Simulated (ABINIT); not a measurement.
# Phonon dispersion of Ca by PBEsol and PBE

Calcium (Ca), cubic, space group Fm3̄m (No. 225). Each set was computed in ABINIT at the lattice constants that its functional gives at zero pressure. Both runs share their settings: phonons by linear response on a 4 × 4 × 4 mesh of wavevectors (a plane-wave cutoff of 762 eV and 8 × 8 × 8 k-points).

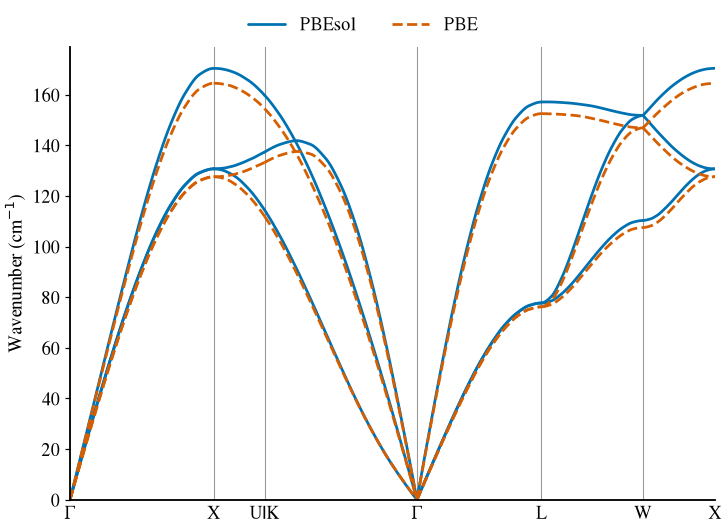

| functional | lattice constants | highest frequency on the path |
| --- | --- | --- |
| PBEsol | a = 5.457 Å | 170 cm⁻¹ |
| PBE | a = 5.528 Å | 164 cm⁻¹ |

The larger the cell, the lower the top of the spectrum: from PBEsol to PBE the volume grows by 3.9 % and the highest frequency falls by 3.5 %. At X the lowest branch lies at 131 cm⁻¹ (PBEsol) and 128 cm⁻¹ (PBE).

Measured cost of this study's runs, whether or not they are used above (ABINIT, Ca, 1 atom, k-mesh 8×8×8, cutoff 28 Ha), on shared hosts:

| run | level | q-mesh | hardware | wall time |
| --- | --- | --- | --- | --- |
| single point | PBEsol | – | 4 MPI ranks of Arm Neoverse V1 | 7.6 s |
| phonons by linear response | PBEsol | 4×4×4 | 4 MPI ranks of Arm Neoverse V1 | 17 min |
| phonon dispersion | PBEsol | 4×4×4 | 1 thread of Arm Neoverse V1 | 0.53 s |
| single point | PBE | – | 4 MPI ranks of Intel Xeon 6975P-C (Granite Rapids) | 5.2 s |
| phonons by linear response | PBE | 4×4×4 | 4 MPI ranks of Intel Xeon 6975P-C (Granite Rapids) | 13 min |
| phonon dispersion | PBE | 4×4×4 | 1 thread of Intel Xeon 6975P-C (Granite Rapids) | 0.63 s |

Each time is that of one step. Some steps read the files of earlier runs, which need not all be listed here.
